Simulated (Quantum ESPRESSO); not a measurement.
# Atoms in TiSi₂

TiSi₂, orthorhombic, space group Cmcm (No. 63), a = 3.483 Å, b = 13.124 Å and c = 3.526 Å. The picture shows the structure after relaxing cell and atoms with PBEsol with D3(BJ) dispersion in Quantum ESPRESSO.

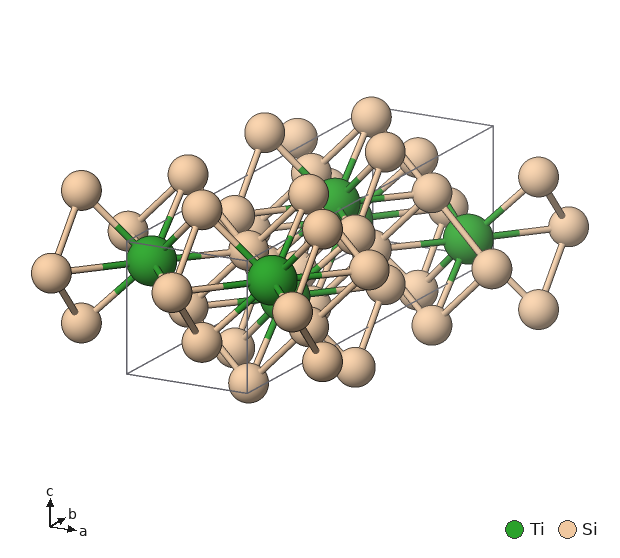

The frame is the conventional cell. Atoms beyond the cell are drawn where they complete the neighbours of those inside.

Around each Ti lie ten Si, eight at 2.54–2.62 Å and two at 2.76 Å. Taken together, the bonds run through the whole crystal in three dimensions.

With 4 formula units in a cell of 161.2 Å³ the density is 4.29 g/cm³. The structure is taken as given: this run doesn't tell whether it is the form that the compound takes at room conditions.

The run (Quantum ESPRESSO's pw.x, cell relaxation, PBEsol+D3(BJ), TiSi2, 6 atoms, k-mesh 8×8×8, cutoff 612.3 eV) took 9.5 min on 4 MPI ranks of Arm Neoverse V1, shared host.

[This study's Quantum ESPRESSO runs used version 7.5.]
